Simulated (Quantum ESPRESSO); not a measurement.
# Bands by layer and vacuum level of bilayer T-MgI2, part 7 of 8

How far below the vacuum do the levels of bilayer T-MgI2 lie, and where along the normal do they sit?

Quantum ESPRESSO 7.5; DFT, PBEsol, plane waves, ultrasoft GBRV pseudopotentials, scalar-relativistic (the session's first sound run).

So far. Step 2 (The crystal that the slab is cut from: self-consistent …): At this level the gap is 3.43 eV on the k-mesh of the self-consistent run, which can miss the band edges.

### 9. With spin–orbit coupling: self-consistent run

This step: DFT, PBEsol, plane waves, norm-conserving PseudoDojo pseudopotentials, with spin-orbit coupling (Quantum ESPRESSO 7.5).

Spin–orbit coupling splits and shifts levels of heavy atoms, so the bands are solved again with spinors.

Input file scf.in:

```
&control
  calculation = 'scf'
  prefix = 'pes'
  outdir = './tmp'
  pseudo_dir = './pp'
  tprnfor = .true.
/
&system
  ibrav = 0
  nat = 6
  ntyp = 2
  ecutwfc = 84.0
  ecutrho = 336.0
  occupations = 'smearing'
  nbnd = 72
  smearing = 'fd'
  degauss = 0.00147
  noncolin = .true.
  lspinorb = .true.
/
&electrons
  conv_thr = 3.6e-08
  mixing_beta = 0.3
  electron_maxstep = 120
  mixing_mode = 'local-TF'
/
ATOMIC_SPECIES
I 126.9045 I.upf
Mg 24.3050 Mg.upf
CELL_PARAMETERS angstrom
 4.139999900 0.000000000 0.000000000
 -2.069999950 3.585343410 0.000000000
 0.000000000 0.000000000 25.319999250
ATOMIC_POSITIONS crystal
I 0.333333330 0.666666670 0.694186090
Mg 0.000000000 0.000000000 0.629130570
I 0.666666670 0.333333330 0.564243990
I 0.333333330 0.666666670 0.435756010
Mg 0.000000000 0.000000000 0.370869430
I 0.666666670 0.333333330 0.305813910
K_POINTS automatic
6 6 1 0 0 0
```

Command:

```sh
> OMP_NUM_THREADS=1 mpirun -n 4 pw.x -nk 4 -in scf.in > scf.out
```

The program printed:

```text
[banner, memory and clock lines left out]
Program PWSCF v.7.5 starts

          URL

     Message from routine setup:
     using ibrav=0 with symmetry is DISCOURAGED, use correct ibrav instead

     G-vector sticks info

     bravais-lattice index     =            0
     lattice parameter (alat)  =       7.8235  a.u.
     unit-cell volume          =    2536.2460 (a.u.)^3
     number of atoms/cell      =            6
     number of atomic types    =            2
     number of electrons       =        48.00
     number of Kohn-Sham states=           72
     kinetic-energy cutoff     =      84.0000  Ry
     charge density cutoff     =     336.0000  Ry
     scf convergence threshold =      3.6E-08
     mixing beta               =       0.3000
     number of iterations used =            8  local-TF  mixing
     Exchange-correlation= PBESOL
                           (   1   4  10   8   0   0   0)
     Non magnetic calculation with spin-orbit

     celldm(1)=   7.823466  celldm(2)=   0.000000  celldm(3)=   0.000000
     celldm(4)=   0.000000  celldm(5)=   0.000000  celldm(6)=   0.000000

     crystal axes: (cart. coord. in units of alat)
               a(1) = (   1.000000   0.000000   0.000000 )
               a(2) = (  -0.500000   0.866025   0.000000 )
               a(3) = (   0.000000   0.000000   6.115942 )

     reciprocal axes: (cart. coord. in units 2 pi/alat)
               b(1) = (  1.000000  0.577351 -0.000000 )
               b(2) = (  0.000000  1.154701  0.000000 )
               b(3) = (  0.000000 -0.000000  0.163507 )

     PseudoPot. # 1 for I  read from file:
     ./pp/I.upf
     Pseudo is Norm-conserving + core correction, Zval =  7.0
     Generated using ONCVPSP code by D. R. Hamann
     Using radial grid of 1210 points, 10 beta functions with:
                l(1) =   0
                l(2) =   0
                l(3) =   1
                l(4) =   1
                l(5) =   1
                l(6) =   1
                l(7) =   2
                l(8) =   2
                l(9) =   2
               l(10) =   2

     PseudoPot. # 2 for Mg read from file:
     ./pp/Mg.upf
     Pseudo is Norm-conserving, Zval = 10.0
     Generated using ONCVPSP code by D. R. Hamann
     Using radial grid of 1510 points,  6 beta functions with:
                l(1) =   0
                l(2) =   0
                l(3) =   1
                l(4) =   1
                l(5) =   1
                l(6) =   1

     atomic species   valence    mass     pseudopotential
     I                 7.00   126.90450     I ( 1.00)
     Mg               10.00    24.30500     Mg( 1.00)

     12 Sym. Ops., with inversion, found

   Cartesian axes

     site n.     atom                  positions (alat units)
         1        I      tau(   1) = (  -0.0000000   0.5773500   4.2456019  )
         2        Mg     tau(   2) = (   0.0000000   0.0000000   3.8477261  )
         3        I      tau(   3) = (   0.5000000   0.2886750   3.4508835  )
         4        I      tau(   4) = (  -0.0000000   0.5773500   2.6650585  )
         5        Mg     tau(   5) = (   0.0000000   0.0000000   2.2682159  )
         6        I      tau(   6) = (   0.5000000   0.2886750   1.8703401  )

     number of k points=     7  Fermi-Dirac smearing, width (Ry)=  0.0015
                       cart. coord. in units 2pi/alat
        k(    1) = (   0.0000000   0.0000000   0.0000000), wk =   0.0277778
        k(    2) = (   0.0000000   0.1924502   0.0000000), wk =   0.1666667
        k(    3) = (   0.0000000   0.3849004   0.0000000), wk =   0.1666667
        k(    4) = (   0.0000000  -0.5773505   0.0000000), wk =   0.0833333
        k(    5) = (   0.1666667   0.2886753   0.0000000), wk =   0.1666667
        k(    6) = (   0.1666667   0.4811254   0.0000000), wk =   0.3333333
        k(    7) = (   0.3333333   0.5773505   0.0000000), wk =   0.0555556

     Dense  grid:   263931 G-vectors     FFT dimensions: (  45,  45, 288)

     Initial potential from superposition of free atoms

     starting charge      47.9981, renormalised to      48.0000

     negative rho (up, down):  2.490E-05 0.000E+00
     Starting wfcs are   52 randomized atomic wfcs +   20 random wfcs

     per-process dynamical memory:   549.6 Mb

     Self-consistent Calculation

     iteration #  1     ecut=    84.00 Ry     beta= 0.30
     Davidson diagonalization with overlap
     ethr =  1.00E-02,  avg # of iterations =  8.7

     Threshold (ethr) on eigenvalues was too large:
     Diagonalizing with lowered threshold

     Davidson diagonalization with overlap
     ethr =  1.36E-04,  avg # of iterations =  8.6

     total energy              =    -341.36612565 Ry
     estimated scf accuracy    <       0.06408266 Ry

     iteration #  2     ecut=    84.00 Ry     beta= 0.30
     Davidson diagonalization with overlap
     ethr =  1.34E-04,  avg # of iterations =  1.0

     total energy              =    -341.34904571 Ry
     estimated scf accuracy    <       0.04202325 Ry

     iteration #  3     ecut=    84.00 Ry     beta= 0.30
     Davidson diagonalization with overlap
     ethr =  8.75E-05,  avg # of iterations =  3.4

     total energy              =    -341.35276874 Ry
     estimated scf accuracy    <       0.00224797 Ry

     iteration #  4     ecut=    84.00 Ry     beta= 0.30
     Davidson diagonalization with overlap
     ethr =  4.68E-06,  avg # of iterations = 12.4

     total energy              =    -341.35289531 Ry
     estimated scf accuracy    <       0.00027097 Ry

     iteration #  5     ecut=    84.00 Ry     beta= 0.30
     Davidson diagonalization with overlap
     ethr =  5.65E-07,  avg # of iterations =  2.0

     total energy              =    -341.35294207 Ry
     estimated scf accuracy    <       0.00002768 Ry

     iteration #  6     ecut=    84.00 Ry     beta= 0.30
     Davidson diagonalization with overlap
     ethr =  5.77E-08,  avg # of iterations =  3.7

     total energy              =    -341.35294648 Ry
     estimated scf accuracy    <       0.00000338 Ry

     iteration #  7     ecut=    84.00 Ry     beta= 0.30
     Davidson diagonalization with overlap
     ethr =  7.03E-09,  avg # of iterations =  1.6

     total energy              =    -341.35295149 Ry
     estimated scf accuracy    <       0.00000240 Ry

     iteration #  8     ecut=    84.00 Ry     beta= 0.30
     Davidson diagonalization with overlap
     ethr =  5.01E-09,  avg # of iterations =  8.9

     total energy              =    -341.35295209 Ry
     estimated scf accuracy    <       0.00000092 Ry

     iteration #  9     ecut=    84.00 Ry     beta= 0.30
     Davidson diagonalization with overlap
     ethr =  1.92E-09,  avg # of iterations =  7.4

     negative rho (up, down):  1.284E-04 0.000E+00

     total energy              =    -341.35295277 Ry
     estimated scf accuracy    <       0.00000057 Ry

     iteration # 10     ecut=    84.00 Ry     beta= 0.30
     Davidson diagonalization with overlap
     ethr =  1.18E-09,  avg # of iterations =  6.6

     negative rho (up, down):  1.119E-04 0.000E+00

     total energy              =    -341.35295272 Ry
     estimated scf accuracy    <       0.00000006 Ry

     iteration # 11     ecut=    84.00 Ry     beta= 0.30
     Davidson diagonalization with overlap
     ethr =  1.29E-10,  avg # of iterations =  1.6

     End of self-consistent calculation

          k = 0.0000 0.0000 0.0000 ( 33091 PWs)   bands (ev):

   -75.9522 -75.9522 -75.9522 -75.9522 -43.0833 -43.0833 -43.0833 -43.0833
   -42.7955 -42.7955 -42.7955 -42.7955 -42.7949 -42.7949 -42.7949 -42.7949
   -13.2676 -13.2676 -13.1248 -13.1248 -12.6791 -12.6791 -12.5217 -12.5217
    -4.6859  -4.6859  -4.1064  -4.1064  -2.5456  -2.5456  -2.0212  -2.0212
    -1.9456  -1.9456  -1.8381  -1.8381  -1.4065  -1.4065  -1.2487  -1.2487
    -1.1467  -1.1467  -0.9319  -0.9319  -0.9046  -0.9046  -0.8283  -0.8283
     2.7465   2.7465   3.2806   3.2806   3.5576   3.5576   3.6386   3.6386
     4.8005   4.8005   4.9647   4.9647   5.4004   5.4004   5.4163   5.4163
     5.5404   5.5404   5.5679   5.5679   5.7462   5.7462   6.7030   6.7031

          k = 0.0000 0.1925 0.0000 ( 33046 PWs)   bands (ev):

   -75.9522 -75.9522 -75.9522 -75.9522 -43.0833 -43.0833 -43.0833 -43.0833
   -42.7955 -42.7955 -42.7955 -42.7955 -42.7951 -42.7951 -42.7951 -42.7951
   -13.1214 -13.1214 -12.9880 -12.9880 -12.5878 -12.5878 -12.4477 -12.4477
    -4.5246  -4.5246  -4.0981  -4.0981  -2.9662  -2.9662  -2.7442  -2.7442
    -2.3955  -2.3955  -2.2722  -2.2722  -1.8813  -1.8813  -1.6853  -1.6853
    -1.5707  -1.5707  -1.4050  -1.4050  -1.1943  -1.1943  -0.9295  -0.9295
     3.4952   3.4952   3.6427   3.6427   4.2263   4.2263   4.3967   4.3967
[...]
k = 0.0000 0.3849 0.0000 ( 32996 PWs)   bands (ev):

[...]
k = 0.0000-0.5774 0.0000 ( 32960 PWs)   bands (ev):

[...]
k = 0.1667 0.2887 0.0000 ( 33021 PWs)   bands (ev):

[...]
k = 0.1667 0.4811 0.0000 ( 32936 PWs)   bands (ev):

[...]
k = 0.3333 0.5774 0.0000 ( 32952 PWs)   bands (ev):

[...]
-42.7957 -42.7957 -42.7957 -42.7957 -42.7956 -42.7956 -42.7956 -42.7956
   -12.3611 -12.3611 -12.3611 -12.3611 -12.3158 -12.3158 -12.3158 -12.3158
    -4.6293  -4.6293  -4.5050  -4.5050  -4.2091  -4.2091  -3.9478  -3.9478
    -3.8038  -3.8038  -3.4916  -3.4916  -3.3002  -3.3002  -3.0836  -3.0836
    -2.2224  -2.2224  -2.0966  -2.0966  -1.7904  -1.7904  -1.5947  -1.5947
     2.9693   2.9693   3.6098   3.6098   4.9236   4.9236   4.9679   4.9679
     5.7533   5.7533   5.8342   5.8342   6.3841   6.3841   6.7773   6.7773
     6.8532   6.8532   7.0072   7.0072   7.1386   7.1390   7.3188   7.3229

     the Fermi energy is    -0.1128 ev

!    total energy              =    -341.35295214 Ry
     estimated scf accuracy    <       0.00000003 Ry
     smearing contrib. (-TS)   =      -0.00000000 Ry
     internal energy E=F+TS    =    -341.35295214 Ry

     The total energy is F=E-TS. E is the sum of the following terms:
     one-electron contribution =   -1381.00665943 Ry
     hartree contribution      =     687.48152093 Ry
     xc contribution           =     -62.99764771 Ry
     ewald contribution        =     415.16983407 Ry

     convergence has been achieved in  11 iterations

     Forces acting on atoms (cartesian axes, Ry/au):

     atom    1 type  1   force =     0.00000000    0.00000000    0.00447259
     atom    2 type  2   force =     0.00000000    0.00000000    0.00093090
     atom    3 type  1   force =     0.00000000   -0.00000000   -0.00086893
     atom    4 type  1   force =     0.00000000    0.00000000    0.00086893
     atom    5 type  2   force =     0.00000000   -0.00000000   -0.00093090
     atom    6 type  1   force =     0.00000000    0.00000000   -0.00447259

     Total force =     0.006577     Total SCF correction =     0.000429

     XML data file, charge density, pseudopotentials, collected wavefunctions

                                        0.00s GPU  (     163 calls)
```

The job ended after 5.5 min (4 MPI ranks of Arm Neoverse V1, shared host; 22 min of CPU time).

This step gave:

- free energy: -4644.3435 eV
- Fermi energy: -0.1128 eV
- gap on the k-mesh: 3.256 eV

### 10. With spin–orbit coupling: planar potential

pp.x writes the bare plus Hartree potential and average.x takes its planar mean, whose flat part in the vacuum is the vacuum level.

Input file pp.in:

```
&inputpp
  prefix = 'pes'
  outdir = './tmp'
  filplot = 'v.dat'
  plot_num = 11
/
```

Input file average.in:

```
1
v.dat
1.0
400
3
3.779
```

Command:

```sh
> OMP_NUM_THREADS=1 pp.x -in pp.in > pp.out
> OMP_NUM_THREADS=1 average.x < average.in > average.out
```

The program printed:

```text
[banner, memory and clock lines left out]
Program POST-PROC v.7.5 starts

          URL

     ./tmp/pes.save/

     IMPORTANT: XC functional enforced from input :
     Exchange-correlation= PBESOL
                           (   1   4  10   8   0   0   0)
     Any further DFT definition will be discarded
     Please, verify this is what you really want

     G-vector sticks info

     Calling punch_plot, plot_num =  11
     Writing data to file  v.dat
     Message from routine chdens:
     namelist plot not found or invalid, exiting
```

It took 2.1 s on 1 MPI rank.

This step gave:

| Quantity | Value |
| --- | --- |
| ionisation potential, upper face | 6.033 eV |
| upper vacuum level less the lowest empty level (Kohn–Sham affinity) | 2.776 eV |
| ionisation potential, lower face | 6.033 eV |

The planar mean, electrostatic potential oscillates, so the rows of the table below give means over windows of 1 Å about each position, cut where the curve ends. Its maxima inside the range that stand out by 2 % of the span (Å: eV): 8.7: -1.00, 10.1: -1.06, 12.7: 5.23, 15.3: -1.06, 16.6: -1.00. Its minima: 7.8: -8.78, 9.4: -5.03, 11.0: -8.83, 14.3: -8.83, 16.0: -5.03, 17.5: -8.78.

From the valence-band maximum. Planar mean, electrostatic potential against z; means over each step:

```tsv
z (Å)	planar mean, electrostatic potential (eV)
0	6.03
1	6.03
2	6.03
3	6.03
4	6.03
5	6.01
6	5.60
7	-0.182
8	-6.50
9	-2.73
10	-2.37
11	-7.10
12	2.12
13	4.20
14	-5.50
15	-3.34
16	-3.38
17	-4.25
18	-4.05
19	4.93
20	5.98
21	6.03
22	6.03
23	6.03
24	6.03
25	6.03
```

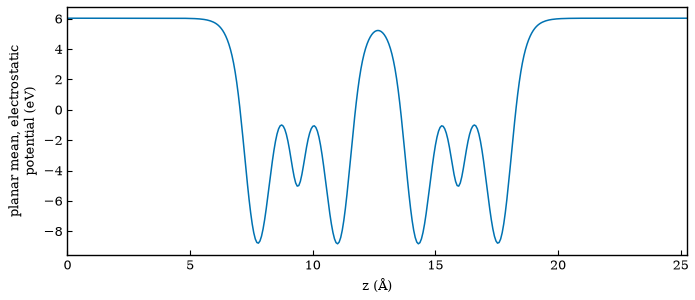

Planar mean, electrostatic potential against z.

(Part 7 of 8 ends here.)

[Logs are printed without paths, hosts, clocks, repeated set-up lines and the standing remarks that a program may print on its own settings, such as how far it seeks lower states.]

[Hosts, paths, dates, database ids (printed as entryN), source tags and the programs' standing remarks are cut or masked in the printed files.]

[Maps of the electrostatic potential energy from the unnamed code leave out the sawtooth potential of an applied field or a dipole correction, so their vacuum need not be flat; work functions include it.]
